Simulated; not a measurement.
# K₂MnF₄: which moments are parallel?

K₂MnF₄, tetragonal, space group I4/mmm (No. 139). Collinear spins, PBEsol+U. Arrows show the moments; their direction in space is only a way to draw them. Other atoms are drawn small. Thin lines mark a cell that repeats in the calculation.

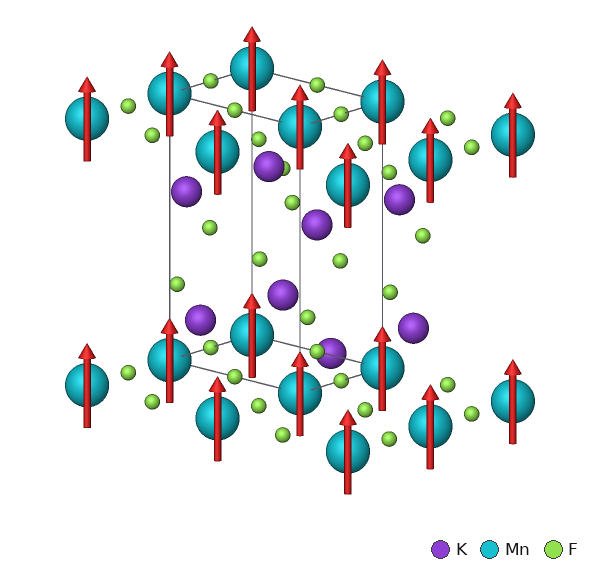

The Mn atoms carry 4.18 μB each, as the program attributes them to the atoms. The cell that ran holds one such atom, so the moments of all Mn atoms are parallel by construction. One run doesn't tell whether another order has a lower energy.

Run time: 14 s on 8 threads of Arm Neoverse V2, shared host (SCF, PBEsol+U, spin-polarised, K2MnF4, 7 atoms, k-mesh 10×10×10, cutoff 420 eV).
